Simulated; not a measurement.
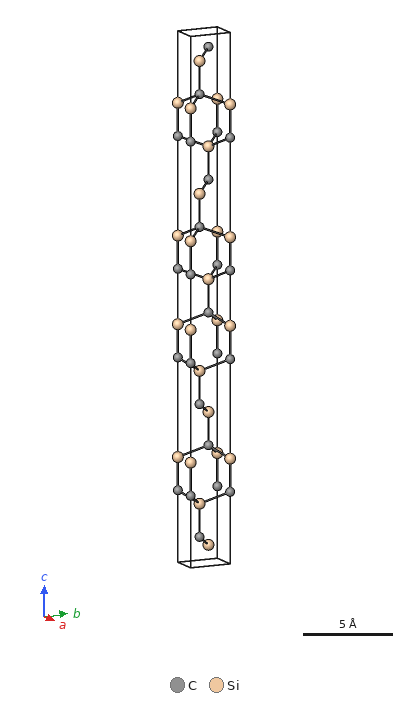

**Figure 1.** The structure (ball-and-stick view of the cell of the calculation, seen slightly off an axis). Near neighbours in the crystal (not all of them lie inside the picture): C has 4 Si at 1.90 Å; Si has 4 C at 1.90 Å.

Single-point calculation of SiC

- system: SiC (interface cell, 24 atoms in the cell)
- method: DFT, PBE, plane waves, PAW, no spin polarisation

The structure derives from an entry of the Crystallography Open Database.

### The input
```yaml
crystal:
  lattice:
    - [3.0969404451, 0.0, 0.0]
    - [-1.5484702225, 2.6820290994, 0.0]
    - [0.0, 0.0, 30.3556071085]
  atoms:
    - { symbol: C, position: [0.6666666667, 0.3333333333, 0.0521923231] }
    - { symbol: Si, position: [0.3333333333, 0.6666666667, 0.0312567307] }
    - { symbol: Si, position: [0.6666666667, 0.3333333333, 0.1146826155] }
    - { symbol: C, position: [0.0, 0.0, 0.135459012] }
    - { symbol: Si, position: [1.0, 1.0, 0.197972896] }
    - { symbol: C, position: [0.6666666667, 0.3333333333, 0.3020634689] }
    - { symbol: C, position: [0.3333333333, 0.6666666667, 0.2187608166] }
    - { symbol: Si, position: [0.3333333333, 0.6666666667, 0.2812724211] }
    - { symbol: Si, position: [0.6666666667, 0.3333333333, 0.3645715458] }
    - { symbol: C, position: [1.0, 1.0, 0.3853674758] }
    - { symbol: Si, position: [1.0, 1.0, 0.447868701] }
    - { symbol: C, position: [0.3333333333, 0.6666666667, 0.4685754889] }
    - { symbol: Si, position: [0.6666666667, 0.3333333333, 0.9478511024] }
    - { symbol: C, position: [0.3333333333, 0.6666666667, 0.9685818331] }
    - { symbol: C, position: [0.6666666667, 0.3333333333, 0.8853609719] }
    - { symbol: Si, position: [0.0, 0.0, 0.864559116] }
    - { symbol: C, position: [1.0, 1.0, 0.8020507611] }
    - { symbol: Si, position: [0.6666666667, 0.3333333333, 0.6979616504] }
    - { symbol: Si, position: [0.3333333333, 0.6666666667, 0.7812608795] }
    - { symbol: C, position: [0.3333333333, 0.6666666667, 0.7187491634] }
    - { symbol: C, position: [0.6666666667, 0.3333333333, 0.6354487025] }
    - { symbol: Si, position: [1.0, 1.0, 0.6146823764] }
    - { symbol: C, position: [1.0, 1.0, 0.5521820829] }
    - { symbol: Si, position: [0.3333333333, 0.6666666667, 0.531267865] }
basis:
  ecutwfc: 420
kpoints:
  mp_grid: { grid: [12, 12, 1] }
hamiltonian:
  xc: pbe
scf:
  occupations: { method: tetrahedron_uncorrected }
output:
  forces: true
  eigenvalues: true
  stress: true
```

Run on 2 threads of AMD EPYC (Zen 3), 32 GiB of memory available, shared host.

Launched with:
```bash
dft run input.yaml --threads 2 --pin off --max-ram 5120MiB --backend cpu --events-out ev --progress --plain --runs-dir out
```

### What the program printed
```
Warning: the atoms were moved onto the symmetric positions of the space group found under crystal.symmetry.tolerance 1.0e-5 (fractional; no operation is sought that the atoms, as they stand in a round, miss by more than twice it, and no atom is moved by as much as it), and the run uses the moved positions. Before a round's move an operation carried an atom to 5.34e-4 Å from where it should land, the largest such distance. Atom 10 (counting from 0) moved farthest, by 2.67e-4 Å; the longest move in fractions of the cell, of whichever atom, is 0.87 of the tolerance, in 1 round. To run the atoms as typed, lower crystal.symmetry.tolerance until the operations that they miss are no longer found, or set crystal.symmetry.detect: false (a key that needs symmetry detection or time reversal refuses this as the deck is read). The positions used, in the order of the run's atom list: position: [0.6666666666666666, 0.3333333333333333, 0.05218720299999996]; position: [0.3333333333333333, 0.6666666666666666, 0.03126229785]; position: [0.6666666666666666, 0.3333333333333333, 0.11468249595]; position: [0.0, 0.0, 0.13545385724999998]; position: [1.0, 1.0, 0.19796727319999996]; position: [0.6666666666666666, 0.3333333333333333, 0.30205711499999993]; position: [0.3333333333333333, 0.6666666666666666, 0.21875499]; position: [0.3333333333333333, 0.6666666666666666, 0.2812666503]; position: [0.6666666666666666, 0.3333333333333333, 0.36456533090000004]; position: [1.0, 1.0, 0.38536422384999997]; position: [1.0, 1.0, 0.4478599017]; position: [0.3333333333333333, 0.6666666666666666, 0.468578661]; position: [0.6666666666666666, 0.3333333333333333, 0.9478599017]; position: [0.3333333333333333, 0.6666666666666666, 0.968578661]; position: [0.6666666666666666, 0.3333333333333333, 0.88536422385]; position: [0.0, 0.0, 0.8645653309]; position: [1.0, 1.0, 0.802057115]; position: [0.6666666666666666, 0.3333333333333333, 0.6979672732]; position: [0.3333333333333333, 0.6666666666666666, 0.7812666503]; position: [0.3333333333333333, 0.6666666666666666, 0.71875499]; position: [0.6666666666666666, 0.3333333333333333, 0.6354538572499999]; position: [1.0, 1.0, 0.61468249595]; position: [1.0, 1.0, 0.552187203]; position: [0.3333333333333333, 0.6666666666666666, 0.53126229785]; The lattice was moved too: crystal.lattice keeps the space group found at crystal.symmetry.tolerance 1.0e-5 only nearly: the operation that it misses by the most changes a squared length by the fraction 6.00e-11. The run uses the lattice that is a stretch of the typed one, with no rotation, onto the one that keeps every operation to a double's rounding (on a very oblique basis the stretch itself rounds by more); the deck's lattice vector that moved farthest moved by 4.69e-11 Å. To run the lattice as typed, set crystal.symmetry.detect: false, as for the atoms. crystal.lattice made exact, in Å and degrees: [[3.0969404450629994, -2.8867637986612456e-11, 0.0], [-1.5484702225064997, 2.6820290994464773, 0.0], [0.0, 0.0, 30.3556071085]]. Pasted over the deck's crystal.lattice, beside positions in fractional coordinates, it runs the same cell (given as lengths and angles, that cell in the form's own orientation, a rigid turn of the misfit's size from the one run here, for which a checkpoint.post_process_only pass over this run's state can be refused: where this run relaxes nothing, give such a pass this deck's own crystal.lattice, as typed; behind a relaxation, as crystal.lattice, the state's own cell, identity.cell in its checkpoint.json), and a matrix so pasted ends this notice, except on a very skew basis of the lattice, where the rounding of the pasted numbers themselves can read as a misfit: the cell is then moved again, and that move is told again. The lattice as run is in this notice's lattice.as_run_ang field (Run.prep()["deck_notices"] in Python, the deck_notice line of an events file, deck_notices of dft run --dry-run=json, or deck_notices in record.json in the deck's checkpoint.write directory).
Engine: dft, x86_64-unknown-linux-gnu
Pseudopotentials: kind: paw
Pseudopotential: C, paw, valence charge 4, recommended cutoff 420 eV (normal), C.paw
Pseudopotential: Si, paw, valence charge 4, recommended cutoff 420 eV (normal), Si.paw
Functional definition: PBE
  parameter kappa = 0.804
  parameter beta = 0.06672455060314922
  exchange = pbe_x(kappa = kappa, mu = beta*pi^2/3)
  correlation = pbe_c(beta = beta)
Crystal: 24 atoms, lattice volume = 252.136 Å³
Basis set: ecut = 420 eV, 4889 PW (Γ), exchange–correlation on 48×48×432 points (8 copies of the dense FFT grid, shifted against one another)
Bands: 72, of which v1, the nominal top of the filled ones, is band 48 counted from 1 (47 counted from 0)
Symmetry: 12 space group operations
Space group: P63mc (ITA 186), of the structure as read, at distance tolerance 6.3e-5 Å
k-points: 19 of 144
Non-local potential: C, projectors of the file, l = 0: 2, l = 1: 2, l = 2: 1
Non-local potential: Si, projectors of the file, l = 0: 2, l = 1: 2, l = 2: 2
PAW form: soft (Blöchl's): semilocal exchange-correlation on the pseudo side does not see the compensation charge
PAW one-centre angular grid: C, 110 points (default); XC on 64 Gauss nodes
PAW one-centre angular grid: Si, 110 points (default); XC on 64 Gauss nodes
Initial density: superposition of atomic densities (neutral atoms: chi_scale 0, normalization atom), corrected by the library's trained network
Initial wavefunctions: pseudopotential atomic-orbital guess
Functional: x = pbe(κ = 0.804, μ = 0.2195149727645171), c = pbe(β = 0.06672455060314922)
SCF iter   1: F=—  HF=-10645.932536 eV  |F-HF|=—  |Δ(HF+E_count)|=         —  Δρ=2.51e-3  dr2=1.90e-2  ethr=1.77e-3  ⟨swp⟩=6.3  Hψ=6281  notcnv=0  defer=167
preconditioner: auto → Resta (q_TF=auto, 2.323 Å⁻¹)  ε∞=4.7  [insulator: Δε(μ)=1.572 eV  Ē_g=11.840 eV  n_scr=22 (ndim 8)  ℏωp=22.9 eV  f_vac=0.000  ε∞_Penn≈4.7]
SCF iter   2: F=—  HF=-10645.930927 eV  |F-HF|=—  |Δ(HF+E_count)|=   1.61e-3  Δρ=8.40e-4  dr2=1.45e-3  ethr=1.98e-5  ⟨swp⟩=2.4  Hψ=2293  notcnv=0  defer=335
SCF iter   3: F=—  HF=-10645.931479 eV  |F-HF|=—  |Δ(HF+E_count)|=   5.52e-4  Δρ=3.21e-4  dr2=1.56e-4  ethr=1.51e-6  ⟨swp⟩=2.4  Hψ=1860  notcnv=0  defer=335
SCF iter   4: F=—  HF=-10645.931628 eV  |F-HF|=—  |Δ(HF+E_count)|=   1.49e-4  Δρ=3.89e-5  dr2=3.29e-6  ethr=1.63e-7  ⟨swp⟩=2.4  Hψ=2078  notcnv=0  defer=335
SCF iter   5: F=—  HF=-10645.931249 eV  |F-HF|=—  |Δ(HF+E_count)|=   3.79e-4  Δρ=1.51e-5  dr2=3.56e-7  ethr=3.42e-9  ⟨swp⟩=2.8  Hψ=2133  notcnv=0  defer=335
SCF iter   6: F=-10645.931249 eV  HF=-10645.931249 eV  |F-HF|=2.35e-9  |Δ(HF+E_count)|=   3.63e-7  Δρ=3.92e-6  dr2=4.51e-8  ethr=1.04e-10  ⟨swp⟩=10.6  Hψ=6542  notcnv=0
SCF 1 converged in 6 iterations: F = -10645.931249 eV  dr2 = 4.51e-8
  greatest PAW one-centre occupation: 0.644 electrons in one spin orbital (limit 2), on the C atom at site 13 (counted from 0), in its partial waves of l = 0
```

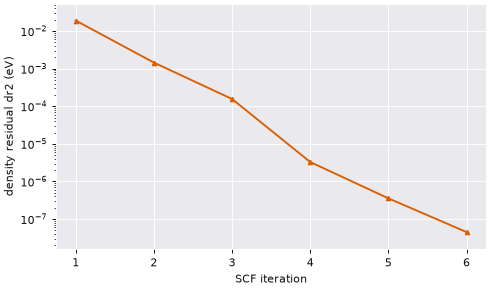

**Figure 2.** Convergence of the self-consistent field: density residual dr2 against the SCF iteration. The residual falls at every step.

```
SCF converged after 6 iterations
Free energy (F): -10645.931249 eV
Harris-Foulkes:  -10645.931249 eV  (|F-HF|=2.35e-9)
Internal energy: -10645.931249 eV  (E = F + TS)
E sigma→0 (E₀):  -10645.931249 eV
Fermi energy:    9.311582 eV
--- Per-component energies (eV) ---
  E_band       = 329.677631
  E_kinetic    = 1618.743410
  E_local      = -1265.660178  (includes V_loc(G=0)·N_el)
  E_nonlocal   = 619.856150
  E_hartree    = 387.306348
  E_xc         = -1262.803972
  E_vxc        = -1308.231847  (∫ρ·V_xc dr)
  E_paw        = -7344.203477  (= ΣΔE_a)
  E_vpaw       = -109.644800  (= ΣTr[D̂ρ^β])
  E_aug_tail   = 0.000140  (compensation charges beyond the density's cutoff)
  E_ewald      = -3399.169670
  E_smearing   = -0.000000  (= −TS)
  E_closure    = -0.000000  (closes the sum)
  Σ components = -10645.931249   (vs F -10645.931249, Δ=0.00e0)
--- Forces (eV/Å), atoms counted from 1 ---
  atom   1  C      0.00000000     0.00000000     0.00216367
  atom   2  Si     0.00000000    -0.00000000    -0.00427981
  atom   3  Si     0.00000000    -0.00000000     0.00029881
  atom   4  C      0.00000000     0.00000000    -0.00163660
  atom   5  Si     0.00000000    -0.00000000     0.00287882
  atom   6  C     -0.00000000     0.00000000    -0.00279213
  atom   7  C     -0.00000000     0.00000000    -0.00189247
  atom   8  Si     0.00000000    -0.00000000     0.00254333
  atom   9  Si     0.00000000    -0.00000000     0.00106564
  atom  10  C     -0.00000000     0.00000000     0.00109455
  atom  11  Si     0.00000000    -0.00000000    -0.00437029
  atom  12  C     -0.00000000     0.00000000     0.00490523
  atom  13  Si    -0.00000000     0.00000000    -0.00437029
  atom  14  C      0.00000000    -0.00000000     0.00490523
  atom  15  C      0.00000000    -0.00000000     0.00109455
  atom  16  Si    -0.00000000     0.00000000     0.00106564
  atom  17  C      0.00000000    -0.00000000    -0.00279213
  atom  18  Si    -0.00000000     0.00000000     0.00287882
  atom  19  Si    -0.00000000     0.00000000     0.00254333
  atom  20  C      0.00000000    -0.00000000    -0.00189247
  atom  21  C     -0.00000000    -0.00000000    -0.00163660
  atom  22  Si    -0.00000000     0.00000000     0.00029881
  atom  23  C      0.00000000    -0.00000000     0.00216367
  atom  24  Si    -0.00000000     0.00000000    -0.00427981
  max |Σ_I F_I| component: 4.25e-5 eV/Å
--- Stress (GPa, compression-positive) ---
       -0.180932       0.000000      -0.000000
        0.000000      -0.180932       0.000000
       -0.000000       0.000000       0.018904
  P = ⅓ Tr σ = -0.1143 GPa (-1.143 kbar)
--- Band table (eV; the first three rows and the last of 19) ---
  k-point 0: bands = ["-6.0012", "-5.8856", "-5.8461", "-5.4750", "-5.4575", "-4.8241", "-4.8121", "-3.9670", "-3.9525", "-3.0340", "-3.0006", "-2.4866", "0.8353", "1.5638", "1.6021", "3.1523", "3.1715", "5.0191", "5.0325", "6.9252", "6.9388", "8.2037", "8.2037", "8.2324", "8.2324", "8.3046", "8.3046", "8.4163", "8.4163", "8.4648", "8.4648", "8.5518", "8.5849", "8.6674", "8.6674", "8.7106", "8.7106", "8.9537", "8.9537", "8.9935", "8.9935", "9.1922", "9.1922", "9.2362", "9.2362", "9.2955", "9.3116", "9.3116", "14.4010", "14.4112", "14.6658", "14.7472", "14.8837", "15.0791", "15.2231", "15.3443", "15.4744", "15.5935", "15.6986", "15.7934", "16.2275", "16.2275", "16.2374", "16.2374", "16.5427", "16.5775", "16.5775", "16.5776", "16.5951", "16.5951", "16.6372", "16.6372"]
  k-point 1: bands = ["-5.8819", "-5.7669", "-5.7272", "-5.3574", "-5.3398", "-4.7089", "-4.6967", "-3.8555", "-3.8410", "-2.9287", "-2.8952", "-2.3866", "0.9435", "1.6620", "1.7005", "3.2284", "3.2478", "5.0547", "5.0687", "6.8727", "6.8907", "7.5262", "7.5722", "7.6432", "7.8142", "7.8639", "7.9648", "8.0100", "8.0685", "8.1254", "8.1608", "8.2244", "8.2630", "8.3054", "8.3494", "8.5251", "8.5584", "8.6152", "8.6461", "8.8012", "8.8519", "8.8612", "8.8925", "8.9524", "9.1353", "9.1755", "9.2256", "9.2669", "14.7180", "14.7412", "14.9049", "15.0112", "15.1113", "15.3145", "15.3953", "15.5618", "15.6219", "15.7487", "15.8343", "15.8658", "16.0422", "16.0794", "16.1823", "16.2598", "16.3082", "16.4597", "16.4856", "16.4999", "16.5326", "16.6087", "16.6409", "16.6839"]
  k-point 2: bands = ["-5.5272", "-5.4137", "-5.3735", "-5.0084", "-4.9901", "-4.3675", "-4.3546", "-3.5267", "-3.5118", "-2.6202", "-2.5866", "-2.0961", "1.2577", "1.9396", "1.9782", "3.4156", "3.4343", "5.0258", "5.0466", "6.0559", "6.1773", "6.2405", "6.2551", "6.2745", "6.6276", "6.6823", "7.1537", "7.1639", "7.2672", "7.3047", "7.4586", "7.5235", "7.5699", "7.6697", "7.7822", "7.8079", "7.8636", "7.9872", "8.1551", "8.1752", "8.5532", "8.5772", "8.5972", "8.6338", "8.9247", "8.9608", "9.0223", "9.0864", "14.0147", "14.0943", "14.1366", "14.3665", "14.4009", "14.7531", "14.9053", "15.2517", "15.5835", "15.7315", "15.8128", "16.1539", "16.3235", "16.3582", "16.4404", "16.6118", "16.7476", "16.7802", "16.8771", "16.8785", "16.9488", "16.9515", "17.0012", "17.0214"]
  k-point 18: bands = ["-1.5475", "-1.5475", "-1.4471", "-1.4471", "-1.4277", "-1.4246", "-1.4068", "-1.4038", "-1.4038", "-1.4036", "-1.3525", "-1.3525", "1.8749", "1.8749", "1.9579", "2.0729", "2.0965", "2.0965", "2.1200", "2.1322", "2.1322", "2.2768", "2.5854", "2.5854", "3.4007", "3.4007", "3.7319", "4.1168", "4.1270", "4.1270", "4.1503", "4.1503", "4.1617", "4.6183", "4.8232", "4.8232", "6.0102", "6.0102", "6.2119", "6.6970", "6.6970", "6.7164", "6.7271", "6.7423", "6.7423", "7.1384", "7.2787", "7.2787", "12.8130", "12.8130", "13.0882", "13.6305", "13.6453", "13.6453", "13.6804", "13.6804", "13.6842", "14.3879", "15.4983", "15.4983", "15.8534", "15.8534", "17.0523", "17.8157", "17.8358", "17.8358", "17.8450", "17.9442", "17.9442", "18.3352", "18.4395", "18.4395"]
```

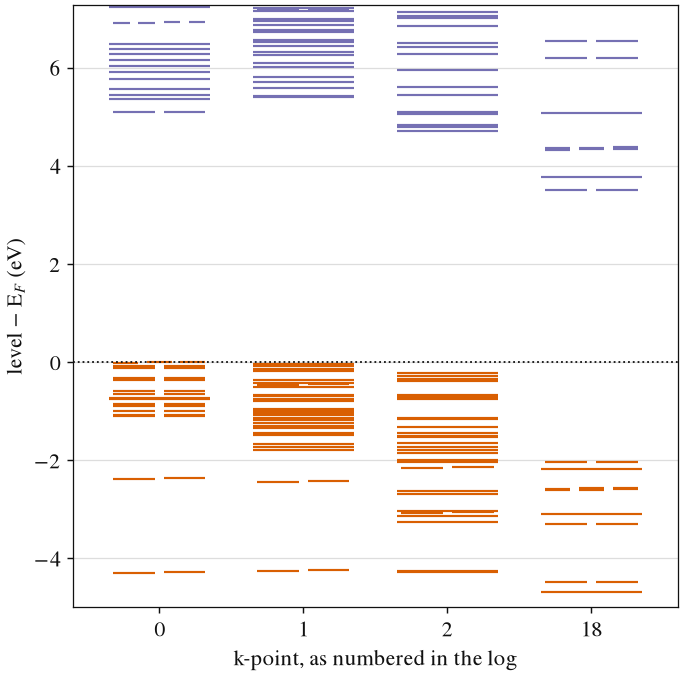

**Figure 3.** Kohn–Sham levels near the Fermi level (dotted) at the few k-points that the log prints; levels within 0.02 eV of each other stand side by side. Among these points the highest filled and lowest empty levels are 3.50 eV apart; the gap on the full mesh, 1.61 eV, has an edge at a point that isn't printed.

### Summary

| quantity | value |
| --- | --- |
| outcome | converged |
| electrons treated | 96 |
| free energy | −10645.9312 eV |
| Fermi energy | 9.312 eV |
| gap on the k-point mesh | 1.61 eV |
| largest force (length of the vector) | 0.005 eV/Å |
| wall time | 23 s (CPU time 46 s) |
| peak memory | 0.7 GiB |

### Remarks

Settings chosen away from the usual ones: scf.occupations.width removed; scf.occupations.method set to tetrahedron_uncorrected (from gaussian). Warnings of the run: the structure was made exactly symmetric.
